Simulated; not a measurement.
# Run report: CdSe, field-gradient calculation

The run: field-gradient calculation of CdSe (P6₃mc, 4 atoms in the cell). Method and program: DFT, PBE, plane waves, PAW, no spin polarisation.

The structure derives from an entry of the Crystallography Open Database. Figures and captions count atoms from 1; the log counts them from 0 in places.

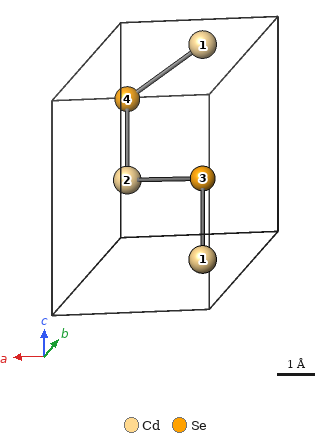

Figure 1. The structure (ball-and-stick view of the cell of the calculation, seen at an oblique angle; atoms are numbered from 1 in the order of the input). Near neighbours in the crystal (not all of them lie inside the picture): Cd has 4 Se at 2.63 to 2.64 Å; Se has 4 Cd at 2.63 to 2.64 Å.

Input
```yaml
crystal:
  lattice:
    - [4.299, 0.0, 0.0]
    - [-2.1495, 3.7230432109, 0.0]
    - [0.0, 0.0, 7.01]
  atoms:
    - { symbol: Cd, position: [0.3333333333, 0.6666666667, 0.0] }
    - { symbol: Cd, position: [0.6666666667, 0.3333333333, 0.5] }
    - { symbol: Se, position: [0.3333333333, 0.6666666667, 0.37679] }
    - { symbol: Se, position: [0.6666666667, 0.3333333333, 0.87679] }
kpoints:
  mp_grid: { grid: [12, 12, 6] }
scf:
  occupations: { method: fermi_dirac, width: 0.001 }
  mixing: { preconditioner: local_kerker }
hamiltonian:
  xc: pbe
  pseudopotentials: { kind: paw, frozen_core: stored }
output:
  forces: true
  stress: true
  populations: true
  efg: {}
```

Hardware: 1 thread of Intel Xeon @ 2.50GHz (Skylake/Cascade Lake), 189 GiB of memory available, shared host.

Command:
```bash
dft run input.yaml --threads 1 --pin off --max-ram 3072MiB --backend cpu --events-out ev --progress --plain --runs-dir out
```

Output
```
Cd: output.efg is read without spin–orbit coupling, which moves field gradients at and beside such atoms by some per cent and up to a factor of two; PAW files take it under magnetization.noncollinear and magnetization.spin_orbit
Engine: dft, x86_64-unknown-linux-gnu
Pseudopotentials: kind: paw
Pseudopotential: Cd, paw, valence charge 20, recommended cutoff 420 eV (normal), Cd.paw
Pseudopotential: Se, paw, valence charge 16, recommended cutoff 420 eV (normal), Se.paw
Functional definition: PBE
  parameter kappa = 0.804
  parameter beta = 0.06672455060314922
  exchange = pbe_x(kappa = kappa, mu = beta*pi^2/3)
  correlation = pbe_c(beta = beta)
Crystal: 4 atoms, lattice volume = 112.198 Å³
Basis set: ecut = 420 eV, 2189 PW (Γ), exchange–correlation on 60×60×96 points (8 copies of the dense FFT grid, shifted against one another)
Bands: 44, of which v1, the nominal top of the filled ones, is band 36 counted from 1 (35 counted from 0)
Symmetry: 12 space group operations
Space group: P63mc (ITA 186), of the structure as read, at distance tolerance 4.8e-5 Å
k-points: 76 of 864 (time reversal used)
Non-local potential: Cd, projectors of the file, l = 0: 3, l = 1: 2, l = 2: 2, l = 3: 1
Non-local potential: Se, projectors of the file, l = 0: 2, l = 1: 2, l = 2: 3, l = 3: 1
PAW form: soft (Blöchl's): semilocal exchange-correlation on the pseudo side does not see the compensation charge
PAW one-centre angular grid: Cd, 590 points (default); XC on 64 Gauss nodes
PAW one-centre angular grid: Se, 590 points (default); XC on 64 Gauss nodes
Initial density: superposition of atomic densities (neutral atoms: chi_scale 0, normalization atom), corrected by the library's trained network
Initial wavefunctions: pseudopotential atomic-orbital guess
Functional: x = pbe(κ = 0.804, μ = 0.2195149727645171), c = pbe(β = 0.06672455060314922)
SCF iter   1: F=—  HF=-27449.527129 eV  |F-HF|=—  |Δ(HF+E_count)|=         —  Δρ=9.01e-4  dr2=1.84e-3  ethr=1.77e-3  ⟨swp⟩=6.5  Hψ=12527  notcnv=0
SCF iter   2: F=—  HF=-27449.528360 eV  |F-HF|=—  |Δ(HF+E_count)|=   1.23e-3  Δρ=5.53e-4  dr2=6.85e-4  ethr=2.56e-6  ⟨swp⟩=2.3  Hψ=5767  notcnv=0  defer=221
SCF iter   3: F=—  HF=-27449.528328 eV  |F-HF|=—  |Δ(HF+E_count)|=   3.12e-5  Δρ=2.12e-4  dr2=2.94e-5  ethr=9.52e-7  ⟨swp⟩=2.5  Hψ=4957  notcnv=0  defer=221
SCF iter   4: F=—  HF=-27449.528300 eV  |F-HF|=—  |Δ(HF+E_count)|=   2.83e-5  Δρ=9.82e-5  dr2=6.37e-6  ethr=4.08e-8  ⟨swp⟩=2.0  Hψ=5799  notcnv=0  defer=221
SCF iter   5: F=—  HF=-27449.528300 eV  |F-HF|=—  |Δ(HF+E_count)|=   1.39e-7  Δρ=1.52e-5  dr2=4.37e-7  ethr=8.84e-9  ⟨swp⟩=2.0  Hψ=4722  notcnv=0  defer=221
SCF iter   6: F=-27449.528300 eV  HF=-27449.528300 eV  |F-HF|=4.83e-8  |Δ(HF+E_count)|=   9.88e-8  Δρ=7.86e-6  dr2=6.89e-8  ethr=1.39e-10  ⟨swp⟩=8.1  Hψ=14987  notcnv=0
SCF 1 converged in 6 iterations: F = -27449.528300 eV  dr2 = 6.89e-8
  greatest PAW one-centre occupation: 1.000 electrons in one spin orbital (limit 2), on the Cd atom at site 1 (counted from 0), in its partial waves of l = 0
```

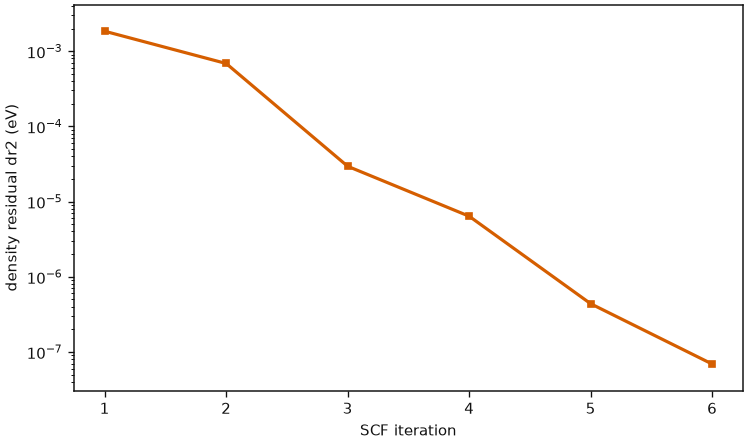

Figure 2. Convergence of the self-consistent field: density residual dr2 against the SCF iteration. The residual falls at every step.

```
SCF converged after 6 iterations
Free energy (F): -27449.528300 eV
Harris-Foulkes:  -27449.528300 eV  (|F-HF|=4.83e-8)
Internal energy: -27449.528300 eV  (E = F + TS)
E sigma→0 (E₀):  -27449.528300 eV
Fermi energy:    7.856773 eV
--- Per-component energies (eV) ---
  E_band       = -1777.521218
  E_kinetic    = 1248.255605
  E_local      = -12762.516095  (includes V_loc(G=0)·N_el)
  E_nonlocal   = -1124.728583
  E_hartree    = 6071.977296
  E_xc         = -562.499506
  E_vxc        = -640.419092  (∫ρ·V_xc dr)
  E_paw        = -11989.146650  (= ΣΔE_a)
  E_vpaw       = -642.050893  (= ΣTr[D̂ρ^β])
  E_aug_tail   = -0.001168  (compensation charges beyond the density's cutoff)
  E_ewald      = -8330.869200
  E_smearing   = -0.000000  (= −TS)
  E_closure    = -0.000000  (closes the sum)
  Σ components = -27449.528300   (vs F -27449.528300, Δ=0.00e0)
--- Forces (eV/Å), atoms counted from 1 ---
  atom   1  Cd     0.00000000    -0.00000000     0.03280638
  atom   2  Cd     0.00000000     0.00000000     0.03280638
  atom   3  Se     0.00000000    -0.00000000    -0.03280695
  atom   4  Se    -0.00000000     0.00000000    -0.03280695
  max |Σ_I F_I| component: 1.15e-6 eV/Å
--- Stress (GPa, compression-positive) ---
        3.072687       0.000000      -0.000000
       -0.000000       3.072687       0.000000
        0.000000      -0.000000       2.931501
  P = ⅓ Tr σ = 3.0256 GPa (30.256 kbar)
--- PAW observables at the nuclei: V_zz in 10²¹ V/m², potentials from the cell's mean, atoms counted from 1 ---
  atom   1  Cd V_zz =    +0.450876   η = 0.0000   by run symmetry: allowed
            electrostatic potential = -7704.278851 V   contact ρ = none
  atom   2  Cd V_zz =    +0.450876   η = 0.0000   by run symmetry: allowed
            electrostatic potential = -7704.278851 V   contact ρ = none
  atom   3  Se V_zz =    -0.033073   η = 0.0000   by run symmetry: allowed
            electrostatic potential = -4709.922251 V   contact ρ = none
  atom   4  Se V_zz =    -0.033073   η = 0.0000   by run symmetry: allowed
            electrostatic potential = -4709.922251 V   contact ρ = none
--- Band table (eV; the first three rows and the last of 76) ---
  k-point 0: bands = ["-94.1133", "-94.1133", "-55.1832", "-55.1832", "-55.1832", "-55.1832", "-55.1831", "-55.1827", "-39.1363", "-39.1363", "-39.1363", "-39.1363", "-39.1358", "-39.1357", "-39.1325", "-39.1325", "-39.1325", "-39.1325", "-5.0944", "-4.7140", "-0.4044", "-0.4044", "-0.4040", "-0.3371", "-0.3371", "-0.0675", "-0.0675", "-0.0040", "-0.0040", "0.2684", "3.1414", "6.7550", "6.7550", "7.4754", "7.5177", "7.5177", "8.1951", "9.7172", "13.3896", "13.3896", "13.6752", "14.5463", "14.5463", "15.2305"]
  k-point 1: bands = ["-94.1133", "-94.1133", "-55.1832", "-55.1832", "-55.1832", "-55.1832", "-55.1830", "-55.1828", "-39.1363", "-39.1363", "-39.1363", "-39.1363", "-39.1358", "-39.1357", "-39.1325", "-39.1325", "-39.1325", "-39.1325", "-5.0688", "-4.7390", "-0.4010", "-0.4010", "-0.3860", "-0.3428", "-0.3428", "-0.0623", "-0.0623", "-0.0073", "-0.0073", "0.1720", "3.3883", "6.7726", "6.8020", "6.8020", "7.4620", "7.4620", "8.8481", "9.7624", "13.4272", "13.4272", "13.4301", "14.4071", "14.4071", "14.8714"]
  k-point 2: bands = ["-94.1133", "-94.1133", "-55.1832", "-55.1832", "-55.1832", "-55.1832", "-55.1830", "-55.1828", "-39.1363", "-39.1363", "-39.1363", "-39.1363", "-39.1358", "-39.1357", "-39.1325", "-39.1325", "-39.1325", "-39.1325", "-4.9988", "-4.8080", "-0.3910", "-0.3910", "-0.3575", "-0.3575", "-0.3252", "-0.0487", "-0.0487", "-0.0265", "-0.0169", "-0.0169", "4.0200", "5.8083", "6.9332", "6.9332", "7.3135", "7.3135", "9.5710", "9.8673", "13.1387", "13.5539", "13.5539", "14.0897", "14.0987", "14.0987"]
  k-point 75: bands = ["-94.1133", "-94.1133", "-55.1834", "-55.1834", "-55.1834", "-55.1834", "-55.1829", "-55.1829", "-39.1363", "-39.1363", "-39.1363", "-39.1363", "-39.1357", "-39.1357", "-39.1325", "-39.1325", "-39.1325", "-39.1325", "-4.6221", "-4.6221", "-0.2531", "-0.2531", "-0.2445", "-0.2445", "-0.0643", "-0.0643", "-0.0581", "-0.0581", "0.3920", "0.3920", "3.3978", "3.3978", "5.0676", "5.0676", "6.3970", "6.3970", "11.2947", "11.2947", "13.3431", "13.3431", "13.7713", "13.7713", "16.3488", "16.3488"]
--- Löwdin populations: 4 sites ---
  site symbol       q [e]
     0     Cd     18.7662
     1     Cd     18.7662
     2     Se     17.0418
     3     Se     17.0418
  spilling = 0.005334 (of n_electrons = 72.000000)
```

File populations.tsv
```
# site	symbol	l	j	q
# orbitals = lowdin
# n_electrons = 72.000000
# spilling = 0.005334
0	Cd	0_4S	-	1.996554
0	Cd	0_5S	-	0.788888
0	Cd	1_4P	-	5.999121
0	Cd	2_4D	-	9.981592
1	Cd	0_4S	-	1.996554
1	Cd	0_5S	-	0.788888
1	Cd	1_4P	-	5.999121
1	Cd	2_4D	-	9.981592
2	Se	0_4S	-	1.901976
2	Se	1_4P	-	5.139939
2	Se	2_3D	-	9.999902
3	Se	0_4S	-	1.901976
3	Se	1_4P	-	5.139939
3	Se	2_3D	-	9.999902
```

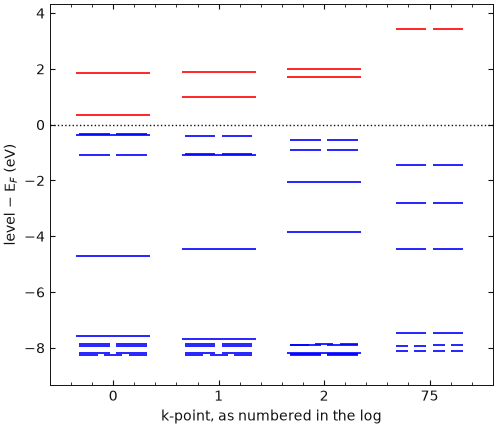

Figure 3. Kohn–Sham levels near the Fermi level (dotted) at the few k-points that the log prints; levels within 0.02 eV of each other stand side by side. Among these points the highest filled and lowest empty levels are 0.68 eV apart, which is the gap on the mesh.

Key numbers

| quantity | value |
| --- | --- |
| outcome | converged |
| space group (tolerance 0.01 Å) | P6₃mc (186) |
| electrons treated | 72 |
| free energy | −27449.5283 eV |
| Fermi energy | 7.857 eV |
| gap on the k-point mesh | 0.68 eV |
| pressure | 3.03 GPa |
| field gradient V_zz (10²¹ V/m²) | Cd 0.45, Cd 0.45, Se −0.0331, Se −0.0331 |
| largest force (length of the vector), held atoms and coordinates included | 0.033 eV/Å |
| wall time | 65 s |
| peak memory | 0.53 GiB |

Settings chosen away from the usual ones: scf.occupations.method = "fermi_dirac", scf.occupations.width = 0.001, scf.mixing.preconditioner = "local_kerker". The program warns: the field gradients leave out spin–orbit coupling.
